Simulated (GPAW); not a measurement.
# Collinear magnetic orders of NiC2S2N2 with GPAW, part 2 of 2

A self-consistent run ends on one state, which hangs on the start. Several orders of NiC2S2N2 are started in GPAW and their energies compared.

GPAW 26.7.0; PBE with U = 6 eV on Ni d; plane waves with GPAW's PAW setups, scalar-relativistic.

So far. Step 2 (Run 1 (ferro +)): After 18 cycles the largest moment stands at 1.68 μB.

### Step 3. Run 2 (antiferro q=(0,1/2,0) +-)

Another pattern of signs weighs the neighbour shells otherwise.

This order needs a doubled cell of 14 atoms. Its mesh is chosen so that both cells sample the same points.

order2.py reads:

```python
import json
import numpy as np
from ase import Atoms
from ase.parallel import paropen, parprint
from gpaw import GPAW

atoms = Atoms(['Ni', 'Ni', 'C', 'C', 'C', 'C', 'S', 'S', 'S', 'S', 'N', 'N', 'N', 'N'],
    cell=[[5.2535, -1.809445, 0.0],
         [10.507, 3.61889, 0.0],
         [-1.85402868, 0.0, 5.87700863]],
    scaled_positions=[[0.0, 0.0, 0.0],
         [0.0, 0.5, 0.0],
         [0.7633, 0.38165, 0.2086],
         [0.7633, 0.88165, 0.2086],
         [0.2367, 0.11835, 0.7914],
         [0.2367, 0.61835, 0.7914],
         [0.6222, 0.3111, 0.2543],
         [0.6222, 0.8111, 0.2543],
         [0.3778, 0.1889, 0.7457],
         [0.3778, 0.6889, 0.7457],
         [0.8675, 0.43375, 0.1699],
         [0.8675, 0.93375, 0.1699],
         [0.1325, 0.06625, 0.8301],
         [0.1325, 0.56625, 0.8301]],
    pbc=True,
    magmoms=[2.0, -2.0, 0.0, 0.0, 0.0, 0.0, 0.0, 0.0, 0.0, 0.0, 0.0, 0.0, 0.0, 0.0])
atoms.calc = GPAW(mode={'name': 'pw', 'ecut': 700},
    xc='PBE',
    kpts={'size': (8, 4, 4), 'gamma': True},
    occupations={'name': 'fermi-dirac', 'width': 0.05},
    convergence={'density': 1e-05, 'energy': 1e-05},
    maxiter=200,
    setups={'Ni': ':d,6.0'},
    symmetry={'tolerance': 1e-4},
    txt='order2.txt')
e = atoms.get_potential_energy(force_consistent=True)
res = {'free_energy': e, 'energy_sigma0': atoms.get_potential_energy(), 'fermi_energy': atoms.calc.get_fermi_level()}
res['moments'] = atoms.get_magnetic_moments().tolist()
res['total'] = atoms.get_magnetic_moment()
parprint('site moments (muB):', np.round(res['moments'], 3))
parprint(f"total moment: {res['total']:.3f} muB")
parprint(f'free energy: {e:.6f} eV')
atoms.calc.write('order2.gpw')
with paropen('results.json', 'w') as f:
    json.dump(res, f)
```

Launch:

```sh
OMP_NUM_THREADS=1 mpirun -n 4 gpaw python order2.py > order2.log
```

Output:

```text
UserWarning: The angles between your unit-cell vectors are 106.5, 106.5 and 38.0 degrees.  Results may be wrong!  Please Niggli-reduce your unit-cell so that the angles are closer to 90 degrees:

  from ase.build import niggli_reduce
  niggli_reduce(atoms)

UserWarning: The angles between your unit-cell vectors are 106.5, 106.5 and 38.0 degrees.  Results may be wrong!  Please Niggli-reduce your unit-cell so that the angles are closer to 90 degrees:

  from ase.build import niggli_reduce
  niggli_reduce(atoms)

UserWarning: The angles between your unit-cell vectors are 106.5, 106.5 and 38.0 degrees.  Results may be wrong!  Please Niggli-reduce your unit-cell so that the angles are closer to 90 degrees:

  from ase.build import niggli_reduce
  niggli_reduce(atoms)

UserWarning: The angles between your unit-cell vectors are 106.5, 106.5 and 38.0 degrees.  Results may be wrong!  Please Niggli-reduce your unit-cell so that the angles are closer to 90 degrees:

  from ase.build import niggli_reduce
  niggli_reduce(atoms)

site moments (muB): [ 1.685 -1.685 -0.002  0.002  0.002 -0.002 -0.002  0.002  0.002 -0.002
 -0.016  0.016  0.016 -0.016]
total moment: -0.000 muB
free energy: -94.723103 eV

--- order2.txt ---
Input parameters:
  mode=PW(ecut=700),
  convergence={'density': 1e-05, 'energy': 1e-05},
  kpts=MonkhorstPack(size=(8, 4, 4), gamma=True),
  maxiter=200,
  occupations=Occupations(name='fermi-dirac', width=0.05),
  setups={'Ni': ':d,6.0'},
  symmetry=Symmetry(tolerance=0.0001),
  xc=XC(name='PBE')

Diagonalizing LCAO Hamiltonian
Converting LCAO to pw mode

                      N C   S
       N  C
              S

                                     S   C
                       S                    N
                      Ni   C N
        Ni

Atoms  # Å, Bohr magnetons
|    | symbol |         x |         y |        z |    initial magnetic moments |
|----|--------|-----------|-----------|----------|-----------------------------|
|  0 |     Ni |  0.000000 |  0.000000 | 0.000000 | ( 0.0000,  0.0000,  2.0000) |
|  1 |     Ni |  5.253500 |  1.809445 | 0.000000 | ( 0.0000,  0.0000, -2.0000) |
|  2 |      C |  7.633243 | -0.000000 | 1.225944 | ( 0.0000,  0.0000,  0.0000) |
|  3 |      C | 12.886743 |  1.809445 | 1.225944 | ( 0.0000,  0.0000,  0.0000) |
|  4 |      C |  1.019729 | -0.000000 | 4.651065 | ( 0.0000,  0.0000,  0.0000) |
|  5 |      C |  6.273229 |  1.809445 | 4.651065 | ( 0.0000,  0.0000,  0.0000) |
|  6 |      S |  6.065976 |  0.000000 | 1.494523 | ( 0.0000,  0.0000,  0.0000) |
|  7 |      S | 11.319476 |  1.809445 | 1.494523 | ( 0.0000,  0.0000,  0.0000) |
|  8 |      S |  2.586995 |  0.000000 | 4.382485 | ( 0.0000,  0.0000,  0.0000) |
|  9 |      S |  7.840495 |  1.809445 | 4.382485 | ( 0.0000,  0.0000,  0.0000) |
| 10 |      N |  8.799823 | -0.000000 | 0.998504 | ( 0.0000,  0.0000,  0.0000) |
| 11 |      N | 14.053323 |  1.809445 | 0.998504 | ( 0.0000,  0.0000,  0.0000) |
| 12 |      N | -0.146852 | -0.000000 | 4.878505 | ( 0.0000,  0.0000,  0.0000) |
| 13 |      N |  5.106648 |  1.809445 | 4.878505 | ( 0.0000,  0.0000,  0.0000) |

Unit cell  # Å
| periodic |         x |         y |        z |   lengths |     angles |
|----------|-----------|-----------|----------|-----------|------------|
|      yes |  5.253500 | -1.809445 | 0.000000 |  5.556380 | 106.526328 |
|      yes | 10.507000 |  3.618890 | 0.000000 | 11.112759 | 106.526328 |
|      yes | -1.854029 |  0.000000 | 5.877009 |  6.162520 |  38.010138 |

Number of symmetries: 2

BZ-sampling:
  Number of BZ points: 128
  Number of IBZ points: 68

  Monkhorst-Pack size: [8, 4, 4]
  Monkhorst-Pack shift: [0.0625, 0.125, 0.125]

Plane wave coefficients: 9424
Cutoff: 700.0 eV

Spin-components: 2 (collinear spins)
Bands:           60
Projectors:      72
Spin-degeneracy: 1
Datatype:        complex128

Parallelization:
  kpt:    4
  domain: 1
  band:   1

Density:
  Valence electrons: 92.0
  Components: 2
  Grid points: [35 70 40]
  Charge: 0.0  # |e|

Potential:
  Grid points: [35 70 40]

[... setups left out ...]
Reference energy: -136203.874964  # eV

eigensolver:
  PPCG
  Converge bands: occupied
  niter=2

density mixing:
  MSR1-Mixer
  Pratt-step length: 0.05
  Maximum mixing coefficient: 0.75
  Old densities: 10
  SVD Regularization: 0.005
  Good broyden scale: 1.0
  Trust region scale: 1.0
  Backstep threshold: 4.0
  History deletion threshold: 6.0
  Fourier metric: weight=20.0, sigma=0.015

occupation numbers:
  Fermi-Dirac:
    width: 0.0500  # eV

poisson solver:
  ecut: 5600.0  # eV

xc functional:
  name: PBE with 2 nearest neighbor stencil

convergence criteria:
- Maximum integral of absolute [dens]ity change: 1e-05 electrons / valence electron
- Maximum [total energy] change in last 3 cyles: 1e-05 eV / valence electron
- Maximum integral of absolute [eigenst]ate change: 4e-08 eV^2 / valence electron
maximum number of iterations: 200

SCF iterations
|iter     |      energy | eigst |  dens |  magmom |
|---------|-------------|-------|-------|---------|
|iter:   1|       0s |  -97.015419 | +0.93 |       |  +0.0000|
|iter:   2|      81s |  -95.584634 | -0.55 | -0.84 |  -0.0000|
|iter:   3|     161s |  -93.131335 | -0.24 | -0.92 |  +0.0000|
|iter:   4|     232s |  -93.394943 | -1.18 | -1.13 |  +0.0000|
|iter:   5|     301s |  -94.145125 | -1.35 | -1.41 |  +0.0000|
|iter:   6|     371s |  -94.538973 | -2.01 | -1.80 |  +0.0000|
|iter:   7|     446s |  -94.685429 | -2.64 | -2.08 |  +0.0000|
|iter:   8|     513s |  -94.718067 | -2.96 | -2.32 |  -0.0000|
|iter:   9|     568s |  -94.722629 | -3.47 | -2.52 |  +0.0000|
|iter:  10|     641s |  -94.722815 | -3.85 | -2.85 |  +0.0000|
|iter:  11|     715s |  -94.722891c| -4.68 | -3.41 |  +0.0000|
|iter:  12|     797s |  -94.722944c| -5.37 | -3.92 |  +0.0000|
|iter:  13|     876s |  -94.722984c| -5.97 | -4.20 |  +0.0000|
|iter:  14|     955s |  -94.723024c| -6.13 | -4.62 |  +0.0000|
|iter:  15|    1039s |  -94.723072c| -6.04 | -4.71 |  -0.0000|
|iter:  16|    1118s |  -94.723100c| -5.99 | -4.77 |  +0.0000|
|iter:  17|    1190s |  -94.723103c| -6.34 | -4.89 |  +0.0000|
|iter:  18|    1254s |  -94.723103c| -7.72c| -5.18c|  -0.0000|

Converged in 18 steps
Energy contributions relative to reference atoms: (reference = -136203.874964)

Energy contributions:
  Kinetic:         152.143425
  Coulomb:        -146.013216
  Zero:              0.590969
  External:          0.000000
  Xc:             -101.444281
  Entropy:          -0.000000
  Spinorbit:         0.000000
  ----------------------------
  Free energy:     -94.723103
  Extrapolated:    -94.723103

dipole moment: (-35.075520, 0.000004, -23.822938)  # |e|*Ang

Total magnetic moment: (0.000000, 0.000000, -0.000000)

Local magnetic moments
|        x |        y |         z |
|----------|----------|-----------|
| 0.000000 | 0.000000 |  1.685108 |  # Ni   0
| 0.000000 | 0.000000 | -1.685108 |  # Ni   1
| 0.000000 | 0.000000 | -0.002042 |  # C    2
| 0.000000 | 0.000000 |  0.002042 |  # C    3
| 0.000000 | 0.000000 |  0.002042 |  # C    4
| 0.000000 | 0.000000 | -0.002042 |  # C    5
| 0.000000 | 0.000000 | -0.002248 |  # S    6
| 0.000000 | 0.000000 |  0.002248 |  # S    7
| 0.000000 | 0.000000 |  0.002248 |  # S    8
| 0.000000 | 0.000000 | -0.002248 |  # S    9
| 0.000000 | 0.000000 | -0.016125 |  # N   10
| 0.000000 | 0.000000 |  0.016125 |  # N   11
| 0.000000 | 0.000000 |  0.016125 |  # N   12
| 0.000000 | 0.000000 | -0.016125 |  # N   13

Fermi level: 3.546
Eigenvalues  # (at kpt = [0.000, 0.000, 0.000])
| band index |      eig [eV] | occ [0-1] |      eig [eV] | occ [0-1] |
|------------|---------------|-----------|---------------|-----------|
|          0 |       -62.099 |     1.000 |       -62.099 |     1.000 |
|        ... |               |           |               |           |
|         38 |         0.142 |     1.000 |         0.142 |     1.000 |
|         39 |         0.770 |     1.000 |         0.770 |     1.000 |
|         40 |         1.127 |     1.000 |         1.127 |     1.000 |
|         41 |         1.182 |     1.000 |         1.182 |     1.000 |
|         42 |         1.301 |     1.000 |         1.301 |     1.000 |
|         43 |         1.471 |     1.000 |         1.471 |     1.000 |
|         44 |         1.712 |     1.000 |         1.712 |     1.000 |
|         45 |         2.346 |     1.000 |         2.346 |     1.000 |
|         46 |         5.264 |     0.000 |         5.264 |     0.000 |
|         47 |         5.610 |     0.000 |         5.610 |     0.000 |
|         48 |         6.123 |     0.000 |         6.123 |     0.000 |
|         49 |         6.464 |     0.000 |         6.464 |     0.000 |
|         50 |         6.745 |     0.000 |         6.745 |     0.000 |
|         51 |         6.894 |     0.000 |         6.894 |     0.000 |
|         52 |         7.146 |     0.000 |         7.146 |     0.000 |
|         53 |         7.555 |     0.000 |         7.555 |     0.000 |
|        ... |               |           |               |           |
|         59 |         9.290 |     0.000 |         9.290 |     0.000 |

Gap: 2.654 eV
Transition (v -> c):
  (s=1, k=43, n=45, [0.38, -0.25, 0.00]) -> (s=1, k=65, n=46, [0.50, 0.50, 0.00])
Direct/indirect transitions are different
Direct gap: 2.825 eV
Transition at: (s=1, k=58, n=45, [0.50, 0.00, 0.00])
```

Elapsed: 23 min, on 4 MPI ranks of Intel Xeon Platinum 8259CL at 2.50GHz (Skylake/Cascade Lake), shared host; peak memory 3.2 GiB.

Spin moment in the augmentation sphere by atom:

| atom | spin moment in the augmentation sphere (μB) |
| --- | --- |
| Ni1 | 1.69 |
| Ni2 | -1.69 |
| C3 | 0.00 |
| C4 | 0.00 |
| C5 | 0.00 |
| C6 | 0.00 |
| S7 | 0.00 |
| S8 | 0.00 |
| S9 | 0.00 |
| S10 | 0.00 |
| N11 | -0.02 |
| N12 | 0.02 |
| N13 | 0.02 |
| N14 | -0.02 |

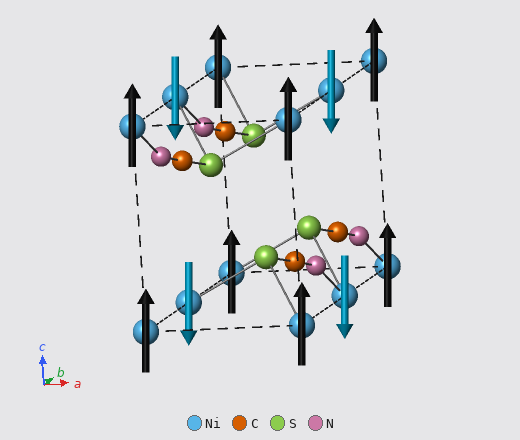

Spin moment in the augmentation sphere as arrows, the longest 1.69 μB. Up and down stand for the sign. Arrows give size and sign along the axis of quantisation, drawn up and down the page. The two directions have two colours. Bonds to atoms that aren't drawn are left out. Some periodic images of atoms are drawn too.

This step gave:

```
magnetization : 0 μB
final state   : antiferromagnetic
```

It lies 5.75 meV a seeded atom over the first start, and its largest moment is 1.69 μB against 1.68 μB.

### Step 4. Run 3 (no spin polarisation)

This run holds no moments, which gives a state to set the others against.

nospin.py reads:

```python
import json
import numpy as np
from ase import Atoms
from ase.parallel import paropen, parprint
from gpaw import GPAW

atoms = Atoms(['Ni', 'C', 'C', 'S', 'S', 'N', 'N'],
    cell=[[5.2535, -1.809445, 0.0],
         [5.2535, 1.809445, 0.0],
         [-1.85402868, 0.0, 5.87700863]],
    scaled_positions=[[0.0, 0.0, 0.0],
         [0.7633, 0.7633, 0.2086],
         [0.2367, 0.2367, 0.7914],
         [0.6222, 0.6222, 0.2543],
         [0.3778, 0.3778, 0.7457],
         [0.8675, 0.8675, 0.1699],
         [0.1325, 0.1325, 0.8301]],
    pbc=True)
atoms.calc = GPAW(mode={'name': 'pw', 'ecut': 700},
    xc='PBE',
    kpts={'size': (8, 8, 4), 'gamma': True},
    occupations={'name': 'fermi-dirac', 'width': 0.05},
    convergence={'density': 1e-05, 'energy': 1e-05},
    maxiter=200,
    setups={'Ni': ':d,6.0'},
    symmetry={'tolerance': 1e-4},
    txt='nospin.txt')
e = atoms.get_potential_energy(force_consistent=True)
res = {'free_energy': e, 'energy_sigma0': atoms.get_potential_energy(), 'fermi_energy': atoms.calc.get_fermi_level()}
parprint(f'free energy: {e:.6f} eV')
atoms.calc.write('nospin.gpw')
with paropen('results.json', 'w') as f:
    json.dump(res, f)
```

Launch:

```sh
OMP_NUM_THREADS=1 mpirun -n 4 gpaw python nospin.py > nospin.log
```

Output:

```text
UserWarning: The angles between your unit-cell vectors are 106.5, 106.5 and 38.0 degrees.  Results may be wrong!  Please Niggli-reduce your unit-cell so that the angles are closer to 90 degrees:

  from ase.build import niggli_reduce
  niggli_reduce(atoms)

[...]
|         18 |        -0.336 |     2.000 |
[...]
|         28 |         8.498 |     0.000 |
|         29 |         8.514 |     0.000 |
|         30 |         9.292 |     0.000 |
|         31 |         9.501 |     0.000 |

Gap: 0.507 eV
Transition (v -> c):
  (s=0, k=75, n=22, [0.50, 0.50, 0.00]) -> (s=0, k=77, n=23, [0.50, 0.50, 0.50])
Direct/indirect transitions are different
Direct gap: 0.600 eV
Transition at: (s=0, k=77, n=22, [0.50, 0.50, 0.50])

[key lines of the parts left out:]
Free energy:     -45.835327
Converged in 16 steps
dipole moment: (-17.363098, -0.000000, -11.792836)  # |e|*Ang
Fermi level: 3.302
```

Run time: 2.6 min. Hardware: 4 MPI ranks; peak memory 1.2 GiB; 10 min of CPU time.

Numbers from this step:

| Property | Result |
| --- | --- |
| final state | non-magnetic (no spin polarisation) |

It lies 1532 meV a seeded atom over the first start.

### Step 5. Ranking

These are free energies at a smearing of 0.05 eV, so its entropy term is in the differences. They are divided by the number of seeded atoms, so that cells of unlike size compare. Wavevectors q in the names are fractions of the reciprocal vectors of the first run's cell.

Orders:

| start | final state | typed order kept | energy over the lowest (meV a seeded atom) | largest site moment (μB) | net moment (μB a primitive cell) | mesh matched | CPU time (s) |
| --- | --- | --- | --- | --- | --- | --- | --- |
| ferro + | ferromagnetic | yes | 0 | 1.684 | 2 | yes | 1883 |
| antiferro q=(0,1/2,0) +- | antiferromagnetic | yes | 5.752 | 1.685 | 0 | yes | 5547 |
| no spin polarisation | non-magnetic | - | 1532 | 0 | 0 | yes | 618.8 |

### Step 6. Summary of results

```yaml
lowest_state_found: ferromagnetic (typed ferro +)
largest_site_moment: 1.68 μB
next_state: antiferromagnetic, 5.75 meV a seeded atom higher
run_without_spin_seeds_over_the_lowest: 1532 meV a seeded atom
```

**Reading.** The lowest state found is ferromagnetic, reached from the start ferro +, with moments up to 1.68 μB. The next state costs 5.8 meV a seeded atom. Only 3 starts are shown; other collinear patterns, canted and longer-period orders are not.

[Logs and program files are shortened in this print: banners, set-up blocks, solver, clock and traceback lines can be left out without a mark of their own.]

[Logs are printed without paths, hosts, clocks, repeated set-up lines and the standing remarks that a program may print on its own settings, such as how far it seeks lower states.]

[Hosts, paths, dates, database ids (printed as entryN), source tags and the programs' standing remarks are cut or masked in the printed files.]

[Where a cell is said to come from a database of computed structures, the database is the Materials Project.]
